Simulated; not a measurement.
# How the atoms sit in YTe₃

YTe₃ (space group Cmcm, No. 63), a = 4.245 Å, b = 25.188 Å and c = 4.247 Å. Cell and atoms were relaxed with LDA.

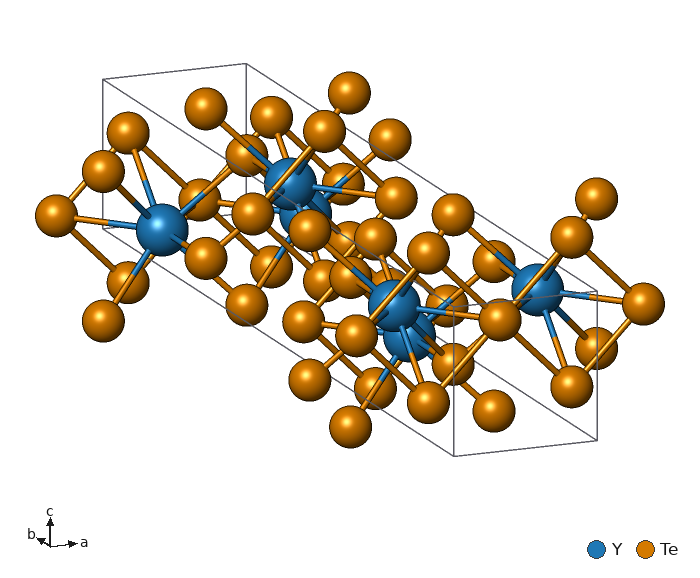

Thin lines mark the conventional cell. Atoms beyond the cell are drawn where they complete the neighbours of those inside.

Each Y has nine Te neighbours, 3.13–3.24 Å away. The bonds drawn link the atoms into layers; none run from one layer to the next.

The conventional cell holds 4 formula units in 454.2 Å³, which makes a density of 6.90 g/cm³. Whether YTe₃ takes this structure at room conditions isn't tested here.

The run (cell relaxation, LDA, YTe3, 8 atoms, k-mesh 9×9×9, cutoff 420 eV) took 3.6 min on 1 thread of AMD EPYC 9R45 (Zen 5), shared host.
